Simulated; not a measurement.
# Second-order quadrupolar lines: ⁹¹Zr in SrZrO₃

SrZrO₃, tetragonal, space group P4/mbm (No. 127). The field gradients at the nuclei come from a PBEsol calculation by the program. ⁹¹Zr has spin 5/2. Drawn is its central transition under fast spinning, to second order in the quadrupolar coupling, with 0.25 ppm of broadening; dotted lines mark the isotropic shift.

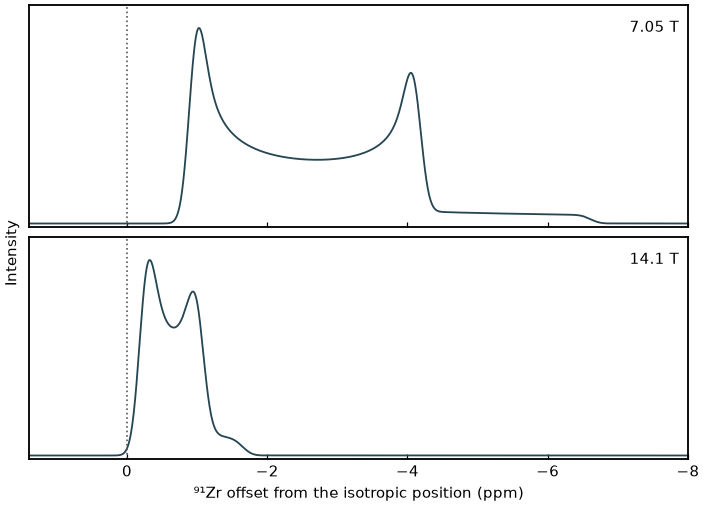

| site | neighbours | atoms in the computed cell | C_Q (MHz) | η |
| --- | --- | --- | --- | --- |
| Zr | six O at 2.09 Å | 2 | 0.59 | 0.00 |

One site gives one such line: its steps and horns come from crystallites in all orientations, not from several sites. The second-order effect pulls the line to the right of its isotropic position, the centre of gravity of Zr by 2.6 ppm at 7.05 T and by 0.7 ppm at 14.1 T. In ppm it falls with the square of the field, so the line also narrows by the same factor, 4.0. NMR of SrZrO₃ has been measured on another structure (Pnma).

The run (SCF and fields at the nuclei, PBEsol, SrZrO3, 10 atoms, k-mesh 4×4×6, cutoff 420 eV) took 2.5 s on 4 threads of Intel Xeon Platinum 8488C (Sapphire Rapids), shared host.
